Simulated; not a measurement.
# Hf3Ti2N5: the cost of one run

Method: DFT PBE, scalar-relativistic, plane waves, PAW.

1 further run of the same task is left out (set aside as unsound or not needed). Runs told in other sessions of the task aren't counted.

## 1. The starting structure

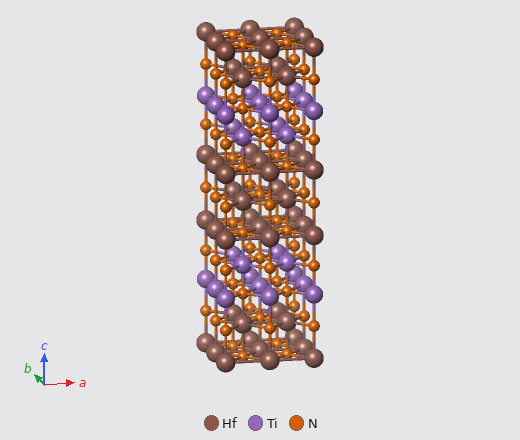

The starting structure, seen slightly off an axis (hafnium brown, titanium purple, nitrogen orange). 2×2×1 cells are drawn. Atoms on the faces are drawn again on the opposite ones. The cell drawn here is the conventional one.

As a file:

```
CELL_PARAMETERS angstrom
-1.57459 1.57459 11.11202
1.57459 -1.57459 11.11202
1.57459 1.57459 -11.11202
ATOMIC_POSITIONS crystal
Hf 0.00000 0.00000 0.00000
Hf 0.60542 0.60542 0.00000
Hf 0.39458 0.39458 0.00000
Ti 0.20502 0.20502 0.00000
Ti 0.79498 0.79498 0.00000
N 0.10339 0.10339 0.00000
N 0.70263 0.70263 0.00000
N 0.29737 0.29737 0.00000
N 0.89661 0.89661 0.00000
N 0.50000 0.50000 0.00000
```

The cell was relaxed beforehand at this level, from a generated guess; it needn't be the stable form of this composition. At a tolerance of 0.05 Å it has space group I4/mmm (No. 139); it has 11.02 Å³/atom, an uncorrected energy of -1.65 eV/atom over the elements.

## 2. Bands, states and charges

The input, input.yaml:

```yaml
crystal:
  lattice:
    - [-1.5745903499, 1.5745903499, 11.1120232145]
    - [1.5745903499, -1.5745903499, 11.1120232145]
    - [1.5745903499, 1.5745903499, -11.1120232145]
  atoms:
    - { symbol: Hf, position: [0.0, 0.0, 0.0] }
    - { symbol: Hf, position: [0.6054199817, 0.6054199817, 0.0] }
    - { symbol: Hf, position: [0.3945800183, 0.3945800183, 0.0] }
    - { symbol: Ti, position: [0.2050210173, 0.2050210173, 0.0] }
    - { symbol: Ti, position: [0.7949789827, 0.7949789827, 0.0] }
    - { symbol: "N", position: [0.1033938722, 0.1033938722, 0.0] }
    - { symbol: "N", position: [0.7026295569, 0.7026295569, 0.0] }
    - { symbol: "N", position: [0.2973704431, 0.2973704431, 0.0] }
    - { symbol: "N", position: [0.8966061278, 0.8966061278, 0.0] }
    - { symbol: "N", position: [0.5, 0.5, 0.0] }
basis:
  ecutwfc: 420
kpoints:
  mp_grid: { grid: [16, 16, 16] }
  band_path:
    path:
      - [[0.0, 0.0, 0.0], [0.0, 0.0, 0.5], [0.25, 0.25, 0.25], [0.0, 0.5, 0.0], [0.0, 0.0, 0.0], [0.5, 0.5, -0.5], [0.25501983, 0.74498017, -0.25501983]]
      - [[-0.25501983, 0.25501983, 0.25501983], [0.0, 0.0, 0.0]]
      - [[0.0, 0.0, 0.5], [-0.01003966, 0.01003966, 0.5]]
      - [[0.5, 0.5, -0.01003966], [0.5, 0.5, -0.5]]
    npoints: 14
hamiltonian:
  xc: pbe
scf:
  occupations: { method: gaussian, width: 0.1 }
  n_extra_bands: 25
output:
  forces: true
  stress: true
  eigenvalues: true
  populations: true
  dos: { projected: true, de: 0.02, nscf_kmesh: { grid: [20, 20, 20] } }
  bader: true
  write_density: true
  write_potential: true
  elf: true
  volumetric_format: npy
```

Launch:

```sh
> dft run input.yaml --threads 4 --pin off --max-ram 8192MiB --backend cpu --events-out ev --progress --plain --runs-dir out
```

What time and memory should one allow on 4 threads of Intel Xeon at 2.50GHz (Skylake/Cascade Lake), shared host?

About 6.1 min, with a peak of 3.7 GiB.
